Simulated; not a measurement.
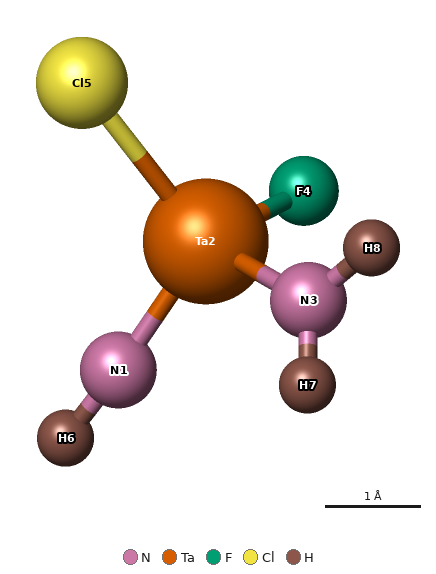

The structure as given in the input (ball-and-stick view, seen at a tilt; atoms are numbered from 1 in the order of the input). Sticks mark near contacts. Bond lengths as drawn: Cl–Ta 2.23 Å, F–Ta 1.81 Å, H–N 0.97 Å and N–Ta 1.69 to 1.88 Å.

## Single-point calculation of TaN$_{2}$H$_{3}$ClF (charge +3)

System: TaN$_{2}$H$_{3}$ClF, charge +3, multiplicity 2.
Method: UKS RPBE-d4/x2c-TZVPPall.

Some settings of this run were made unusual or wrong on purpose. The geometry was changed on purpose from one at this level: PBE0-D4/def2-TZVP.

### Input
```yaml
crystal:
  periodic: [false, false, false]
  atoms:
    - {symbol: N, position_ang: [-0.741128, 1.296874, 0.623211]}
    - {symbol: Ta, position_ang: [-0.318827, 0.112043, -0.500155]}
    - {symbol: N, position_ang: [0.864026, -0.991783, 0.459572]}
    - {symbol: F, position_ang: [-1.768729, -0.836850, -1.027217]}
    - {symbol: Cl, position_ang: [0.705235, 1.014861, -2.259789]}
    - {symbol: H, position_ang: [-1.070224, 2.003787, 1.193303]}
    - {symbol: H, position_ang: [1.146743, -0.865608, 1.376011]}
    - {symbol: H, position_ang: [1.271416, -1.788236, 0.081496]}
basis:
  gaussian: {orbitals: x2c-TZVPPall}
total_charge: 3
magnetization: {spin_polarized: true, initial_magnetization: 1}
hamiltonian: {xc: {name: RPBE}, dispersion: d4}
```

Run on 4 threads of Intel Xeon @ 2.90GHz, 15 GiB of memory available, shared host.

Run as:
```bash
dft run in.yaml --threads 4 --pin off --events-out ev --progress --plain --max-ram 10444MiB
```

### The program's output
```
Functional definition: RPBE
  name "RPBE"
  cite "Hammer, Hansen & Nørskov, Phys. Rev. B 59, 7413 (1999) doi:10.1103/PhysRevB.59.7413"
  cite "Perdew, Burke & Ernzerhof, Phys. Rev. Lett. 77, 3865 (1996) doi:10.1103/PhysRevLett.77.3865"
  parameter kappa = 0.804
  parameter beta = 0.06672455060314922
  exchange = rpbe_x(kappa = kappa, mu = beta*pi^2/3)
  correlation = pbe_c(beta = beta)
1762 factors; their error is unknown
mean field evaluation 1: about -442882.1499 eV, gradient 1.5e2 eV
mean field evaluation 2: about -441031.1001 eV, gradient 5.4e2 eV
mean field evaluation 4: about -442943.1766 eV, gradient 8.6e1 eV
mean field evaluation 8: about -442967.0979 eV, gradient 4.1e1 eV
mean field evaluation 16: about -442979.3389 eV, gradient 2.2e0 eV
mean field evaluation 32: about -442979.3652 eV, gradient 1.4e-3 eV
mean field evaluation 64: about -441670.9085 eV, gradient 4.9e2 eV
mean field evaluation 96: about -442979.1564 eV, gradient 2.4e0 eV
mean field evaluation 128: about -442976.7640 eV, gradient 5.4e0 eV
mean field evaluation 160: about -442979.2477 eV, gradient 1.7e-1 eV
mean field -442979.36520001 eV, -16279.1914089022 hartree, gradient 1.1e-5 eV, S^2 1.768617; 12 other end points of the search recorded, 0 dependent functions left out
reference -442979.36525179 eV, -16279.1914108051 hartree; 57, 56 occupied and 217, 218 virtual orbitals, 1762 factors
Total energy: -442979.82238785 eV, -16279.2082102456 hartree
Relativity: scalar
```

### Outcome

| quantity | value |
| --- | --- |
| outcome | converged |
| total energy | −442979.8224 eV |
| mean-field energy | −442979.3653 eV |
| dispersion energy | −0.4571 eV |
| ⟨S²⟩ | 1.769 |
| SCF solution under orbital rotations | stable |
| wall time | 55 s (CPU time 3.2 min) |
| peak memory | 1.3 GiB |

### Diagnosis

This input holds a deliberate fault: charge. The program still converged; that alone doesn't make its numbers results for the intended system. ⟨S²⟩ is 1.77 against 0.75 for a pure state: the solution is spin-contaminated.
